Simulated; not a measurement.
Run report: Al$_{9}$N, geometry relaxation (part 1 of 2)

Al$_{9}$N (slab, 10 atoms in the cell), computed with DFT PBEsol, scalar-relativistic, plane waves, PAW, PAW set soft_1, no spin polarisation.

The structure derives from a Materials Project entry. The input holds or restrains some coordinates. Forces given for the steps count only the free coordinates. Figures and captions count atoms from 1; the log counts them from 0 in places.

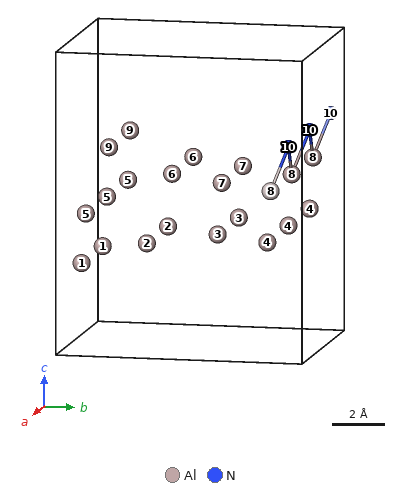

**Figure 1.** The structure as given in the input (ball-and-stick view of the 2 × 1 repeat of the cell, with the vacuum cut short, seen slightly off an axis; neighbours outside the cell are drawn fainter; atoms are numbered from 1 in the order of the input). An atom can appear more than once, as a periodic image.

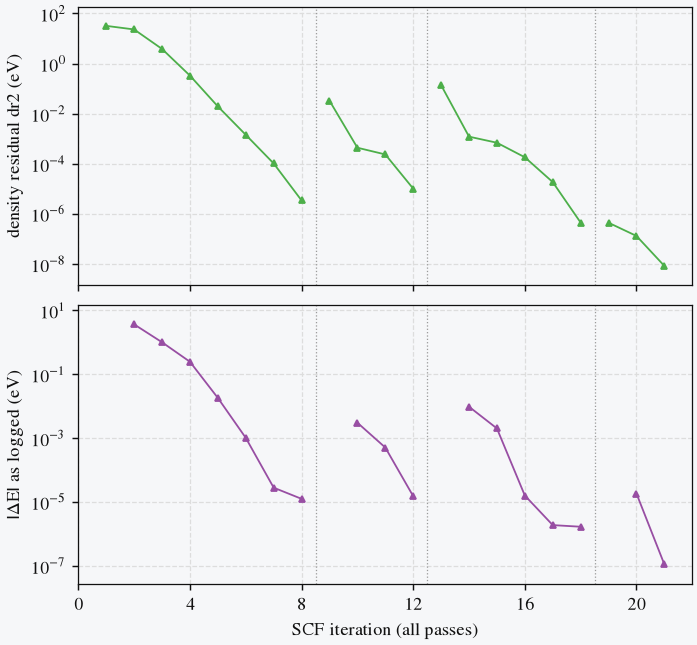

**Figure 2.** Convergence of the self-consistent field: density residual dr2 and size of the energy change against the SCF iteration. The dotted lines part the SCF passes of the relaxation: geometry steps, rejected trials and re-solves on a re-selected basis. The passes take 8, 4, 6 and 3 iterations.

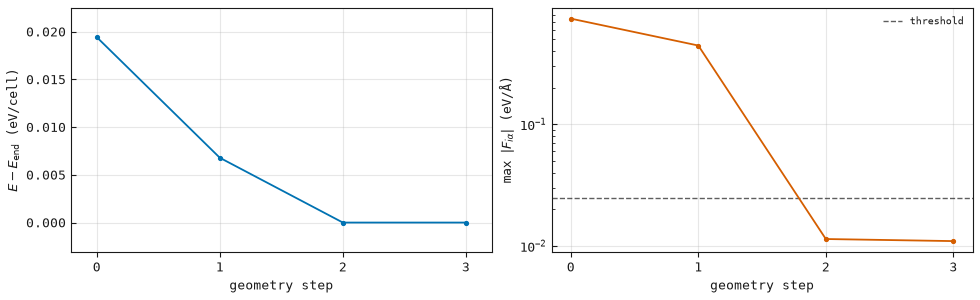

**Figure 3.** Progress of the restrained relaxation, step by step (the first geometry is step 0 here and step 1 in the log).

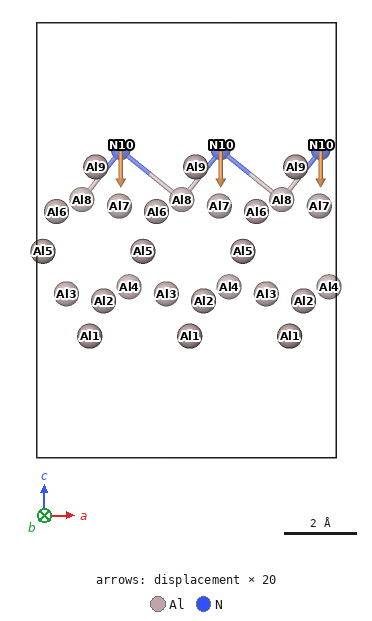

**Figure 4.** The starting structure with the displacements as orange arrows, magnified 20 times (ball-and-stick view of the 3 × 1 repeat of the cell, with the vacuum cut short, along the b axis). Over 3 geometry steps the energy falls by 19.4 meV per cell of the calculation. Largest force component: 0.74 eV/Å at the start, 0.011 eV/Å at the end. The largest move is that of N10, 0.052 Å. Al stays in place. The lattice vectors keep their values. Among the contacts that change: Al8–N10 1.761 → 1.721 Å. Among the angles that change: Al8–N10–Al8 89.3° → 91.4°, N10–Al8–N10 89.3° → 91.4°. (Atoms are counted from 1 in the order of the input.)

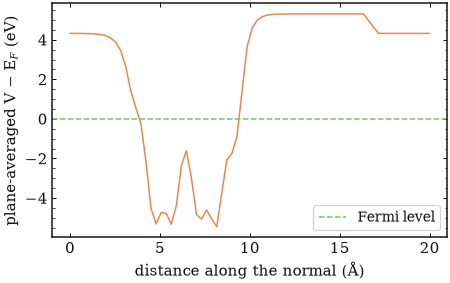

**Figure 5.** Plane average of the electrostatic potential energy of an electron across the cell, from the Fermi level. The vacuum level lies 5.31 eV above the Fermi level on the upper side and 4.32 eV on the lower.

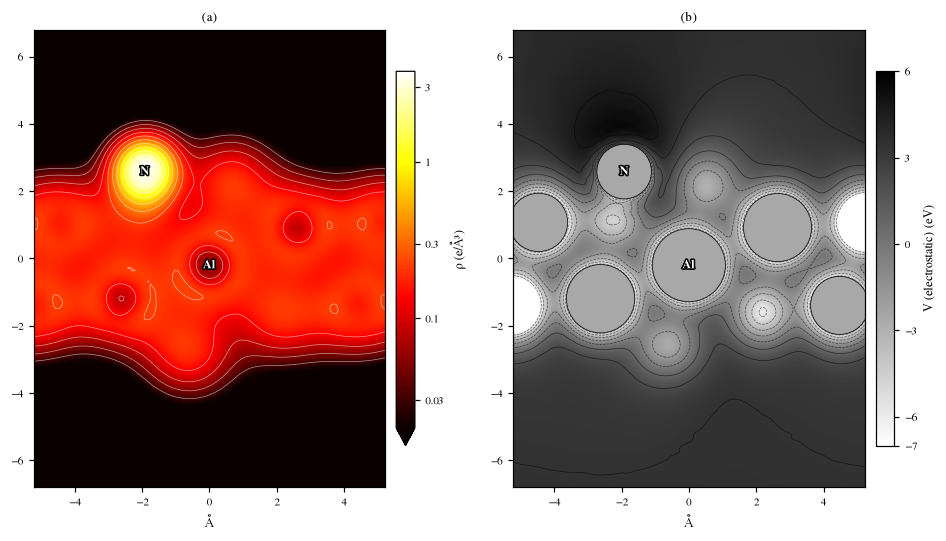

**Figure 6.** (a) valence electron density; (b) electrostatic potential (local pseudopotential plus Hartree) felt by an electron on the (11̄0) plane of the calculation cell, a cut from vacuum to vacuum. Grey discs, where drawn, cover atomic cores. The density dies away to nearly zero in the vacuum. In a PAW calculation such maps are meaningful between the atoms, not at the nuclei.

The input that produced these results follows, with the program's output.

### The input
```yaml
crystal:
  lattice:
    - [2.8360890836, 0.0, 0.0]
    - [-1.4180445418, 9.6401013232, 0.0]
    - [0.0, 0.0, 20.2523775136]
  atoms:
    - { symbol: Al, position: [0.5324569575, 0.064913915, 0.1975076752] }
    - { symbol: Al, position: [0.6709806898, 0.3419613796, 0.2463716781] }
    - { symbol: Al, position: [0.2986854362, 0.5973708725, 0.2561444786] }
    - { symbol: Al, position: [0.9263901827, 0.8527803654, 0.2659172793] }
    - { symbol: Al, position: [0.0640247854, 0.1277465523, 0.3150759955] }
    - { symbol: Al, position: [0.200084031, 0.4041004175, 0.3702277332] }
    - { symbol: Al, position: [0.8287416372, 0.659476563, 0.377830523] }
    - { symbol: Al, position: [0.4529560437, 0.9112537656, 0.3867831574] }
    - { symbol: Al, position: [0.5925587481, 0.1816395522, 0.4321654338] }
    - { symbol: "N", position: [0.8425587481, 0.9316395522, 0.4549518154] }
basis:
  ecutwfc: 420
kpoints:
  mp_grid: { grid: [9, 3, 1] }
hamiltonian:
  xc: pbesol
  pseudopotentials: { kind: paw, paw: { folder: soft_1 } }
scf:
  occupations: { method: gaussian, width: 0.1 }
output:
  forces: true
  eigenvalues: true
  write_density: true
  write_potential: true
  elf: true
  volumetric_format: npy
relax:
  adjacent_minimum: "off"
  f_tol: 0.025
  max_steps: 16
  constraints: [{ sites: [0, 1, 2, 3, 4, 5, 6, 7, 8] }, { sites: [9], fix: xy }]
efield:
  axis: 3
  dipole_correction: true
  ramp_width: 0.04
```

Launch command:
```bash
dft run input.yaml --threads 1 --pin off --max-ram 3072MiB --backend cpu --events-out ev --progress --plain --runs-dir out
```

### Output
```
Warning: [file] the record states the generating functional pbe (its physics header spells it `PBE`), which answers neither for hamiltonian.xc's functional nor for the pbesol family's — results may be inconsistent (PPs are generated against a specific XC)
Warning: [file] the record states the generating functional pbe (its physics header spells it `PBE`), which answers neither for hamiltonian.xc's functional nor for the pbesol family's — results may be inconsistent (PPs are generated against a specific XC)
Engine: dft, aarch64-unknown-linux-gnu
Pseudopotentials: kind: paw
Pseudopotential: Al, paw, valence charge 3, recommended cutoff 420 eV (normal), [file]
Pseudopotential: N, paw, valence charge 5, recommended cutoff 420 eV (normal), [file]
Functional definition: PBEsol
  exchange = pbesol_x
  correlation = pbesol_c
Crystal: 10 atoms, lattice volume = 553.704 Å³
Basis set: ecut = 420 eV, 10843 PW (Γ), exchange–correlation on 40×144×288 points (8 copies of the dense FFT grid, shifted against one another)
Bands: 26, of which v1, the nominal top of the filled ones, is band 16 counted from 1 (15 counted from 0)
Symmetry: 1 space group operations
Space group: P1 (ITA 1), of the structure as read, at distance tolerance 8.2e-5 Å
k-points: 14 of 27 (time reversal used)
Non-local potential: Al, projectors of the file, l = 0: 2, l = 1: 2, l = 2: 1
Non-local potential: N, projectors of the file, l = 0: 2, l = 1: 2, l = 2: 1
PAW form: soft (Blöchl's): semilocal exchange-correlation on the pseudo side does not see the compensation charge
PAW frozen core: Al, regenerated for the run's functional, and the local potential with it (the file was generated under x = pbe(κ = 0.804, μ = 0.2195149727645171), c = pbe(β = 0.06672455060314922))
PAW frozen core: N, regenerated for the run's functional, and the local potential with it (the file was generated under x = pbe(κ = 0.804, μ = 0.2195149727645171), c = pbe(β = 0.06672455060314922))
PAW one-centre angular grid: Al, 110 points (default); XC on 64 Gauss nodes
PAW one-centre angular grid: N, 110 points (default); XC on 64 Gauss nodes
Initial density: superposition of atomic densities (neutral atoms: chi_scale 0, normalization atom)
Initial wavefunctions: pseudopotential atomic-orbital guess
Functional: x = pbesol(κ = 0.804, μ = 0.12345679012345678), c = pbesol(β = 0.046)
SCF iter   1: F=—  HF=-5099.096413 eV  |F-HF|=—  |Δ(HF+E_count)|=         —  Δρ=4.32e-2  dr2=3.18e1  ethr=3.10e-3  p=-0.000 e·Å  D=-4.43e-7 V/Å  ΔV_dip=0.00 eV  dr2_dipole=3.35e0  V_vac-E_F(+/−)=6.58/6.58 eV  ⟨swp⟩=9.2  Hψ=2561  notcnv=0  defer=1
efield: sawtooth ramp at fractional position 0.8062 (placed from the atoms, in the widest stretch of the axis that holds none; the zero of the levels goes with the place), width 0.0400; the density the first Hamiltonian is built on has a dipole p = -0.000 e·Å; the dipole correction subtracts the counter field D = -4.43e-7 V/Å, which shifts the + side's vacuum level by +0.00 eV against the − side's; the planar-averaged density in the ramp window peaks in size at 5.0e-7 e/Å³
preconditioner: auto → LDOS  [metal: Δε(μ)=0.022 eV  Ē_g=6.407 eV  σ=0.100 eV  W_gap=0.13  n_scr=46 (ndim 8)  ℏωp=8.6 eV  f_vac=0.548  D(μ)=5.97/eV (n_scr^D=28)  β→1.0]
SCF iter   2: F=—  HF=-5095.467129 eV  |F-HF|=—  |Δ(HF+E_count)|=    3.63e0  Δρ=3.96e-2  dr2=2.29e1  ethr=3.10e-3  p=-0.177 e·Å  D=-5.80e-2 V/Å  ΔV_dip=1.17 eV  dr2_dipole=2.91e0  V_vac-E_F(+/−)=5.29/4.11 eV  ⟨swp⟩=4.2  Hψ=1139  notcnv=0  defer=42
SCF iter   3: F=—  HF=-5094.468284 eV  |F-HF|=—  |Δ(HF+E_count)|=   9.99e-1  Δρ=1.22e-2  dr2=3.81e0  ethr=3.10e-3  p=-0.087 e·Å  D=-2.85e-2 V/Å  ΔV_dip=0.58 eV  dr2_dipole=6.05e-1  V_vac-E_F(+/−)=5.19/4.62 eV  ⟨swp⟩=2.2  Hψ=799  notcnv=0  defer=45
SCF iter   4: F=—  HF=-5094.223548 eV  |F-HF|=—  |Δ(HF+E_count)|=   2.45e-1  Δρ=3.72e-3  dr2=3.29e-1  ethr=3.10e-3  p=-0.126 e·Å  D=-4.12e-2 V/Å  ΔV_dip=0.83 eV  dr2_dipole=6.30e-2  V_vac-E_F(+/−)=5.31/4.47 eV  ⟨swp⟩=1.1  Hψ=440  notcnv=0  defer=43
SCF iter   5: F=—  HF=-5094.205474 eV  |F-HF|=—  |Δ(HF+E_count)|=   1.81e-2  Δρ=1.26e-3  dr2=1.94e-2  ethr=1.03e-3  p=-0.154 e·Å  D=-5.05e-2 V/Å  ΔV_dip=1.02 eV  dr2_dipole=1.60e-3  V_vac-E_F(+/−)=5.34/4.31 eV  ⟨swp⟩=1.4  Hψ=365  notcnv=0  defer=43
SCF iter   6: F=—  HF=-5094.204453 eV  |F-HF|=—  |Δ(HF+E_count)|=   1.02e-3  Δρ=2.90e-4  dr2=1.43e-3  ethr=6.06e-5  p=-0.156 e·Å  D=-5.09e-2 V/Å  ΔV_dip=1.03 eV  dr2_dipole=1.86e-4  V_vac-E_F(+/−)=5.34/4.31 eV  ⟨swp⟩=2.5  Hψ=571  notcnv=0  defer=43
SCF iter   7: F=—  HF=-5094.204481 eV  |F-HF|=—  |Δ(HF+E_count)|=   2.82e-5  Δρ=7.64e-5  dr2=1.03e-4  ethr=4.46e-6  p=-0.155 e·Å  D=-5.08e-2 V/Å  ΔV_dip=1.03 eV  dr2_dipole=5.55e-6  V_vac-E_F(+/−)=5.34/4.31 eV  ⟨swp⟩=1.5  Hψ=401  notcnv=0  defer=43
SCF iter   8: F=-5094.204492 eV  HF=-5094.204494 eV  |F-HF|=1.44e-6  |Δ(HF+E_count)|=   1.26e-5  Δρ=1.62e-5  dr2=3.44e-6  ethr=4.88e-8  p=-0.155 e·Å  D=-5.08e-2 V/Å  ΔV_dip=1.03 eV  dr2_dipole=3.25e-7  V_vac-E_F(+/−)=5.33/4.30 eV  ⟨swp⟩=25.8  Hψ=4461  notcnv=0
SCF 1 converged in 8 iterations: F = -5094.204492 eV  dr2 = 3.44e-6
  greatest PAW one-centre occupation: 0.830 electrons in one spin orbital (limit 2), on the N atom at site 9 (counted from 0), in its partial waves of l = 0
relax step   1: F+E_penalty+E_count = -5094.20449216 eV  Δ(F+E_penalty+E_count) = +0.000e0 eV  max|allowed force component| = 7.417e-1 eV/Å  Δτ_max = 0.0000 Å  (8 SCF iters, dr2 threshold 1.56e-5 eV, accepted)
Initial density: handed on by an earlier stage of this run
Initial wavefunctions: those handed on with the density
iter 1 solved again at ethr=1.04e-4 eV; its pass at ethr=3.10e-3 eV (dr2=3.34e-2 eV) is discarded
SCF iter   1: F=—  HF=-5094.219675 eV  |F-HF|=—  |Δ(HF+E_count)|=         —  Δρ=1.66e-3  dr2=3.29e-2  ethr=1.04e-4  p=-0.155 e·Å  D=-5.08e-2 V/Å  ΔV_dip=1.03 eV  dr2_dipole=2.48e-3  V_vac-E_F(+/−)=5.35/4.32 eV  ⟨swp⟩=1.0  Hψ=1064  notcnv=0  defer=24
efield: sawtooth ramp at fractional position 0.8062 (handed on by an earlier solve), width 0.0400; the density the first Hamiltonian is built on has a dipole p = -0.155 e·Å; the dipole correction subtracts the counter field D = -5.08e-2 V/Å, which shifts the + side's vacuum level by +1.03 eV against the − side's; the planar-averaged density in the ramp window peaks in size at 5.6e-7 e/Å³
preconditioner: auto → LDOS  [metal: Δε(μ)=0.021 eV  Ē_g=6.339 eV  σ=0.100 eV  W_gap=0.12  n_scr=46 (ndim 8)  ℏωp=8.9 eV  f_vac=0.576  D(μ)=4.56/eV (n_scr^D=20)  β→1.0]
SCF iter   2: F=—  HF=-5094.216638 eV  |F-HF|=—  |Δ(HF+E_count)|=   3.04e-3  Δρ=3.84e-4  dr2=4.37e-4  ethr=1.03e-4  p=-0.153 e·Å  D=-4.99e-2 V/Å  ΔV_dip=1.01 eV  dr2_dipole=2.59e-6  V_vac-E_F(+/−)=5.32/4.31 eV  ⟨swp⟩=1.0  Hψ=320  notcnv=0  defer=24
SCF iter   3: F=—  HF=-5094.217147 eV  |F-HF|=—  |Δ(HF+E_count)|=   5.08e-4  Δρ=1.51e-4  dr2=2.36e-4  ethr=1.36e-6  p=-0.153 e·Å  D=-5.00e-2 V/Å  ΔV_dip=1.01 eV  dr2_dipole=1.24e-5  V_vac-E_F(+/−)=5.32/4.31 eV  ⟨swp⟩=2.6  Hψ=598  notcnv=0  defer=24
SCF iter   4: F=-5094.217129 eV  HF=-5094.217131 eV  |F-HF|=2.54e-6  |Δ(HF+E_count)|=   1.53e-5  Δρ=2.38e-5  dr2=1.02e-5  ethr=1.07e-7  p=-0.153 e·Å  D=-4.99e-2 V/Å  ΔV_dip=1.01 eV  dr2_dipole=7.28e-7  V_vac-E_F(+/−)=5.32/4.31 eV  ⟨swp⟩=19.9  Hψ=3991  notcnv=0
SCF 2 converged in 4 iterations: F = -5094.217129 eV  dr2 = 1.02e-5
```

Timing: the PBEsol relaxation behind this (10 atoms in its input) took 2.8 min (wall time) on one thread of Arm Neoverse N1, with a peak memory of 0.61 GiB. The host was shared, so the time is rough. The program was a development build.
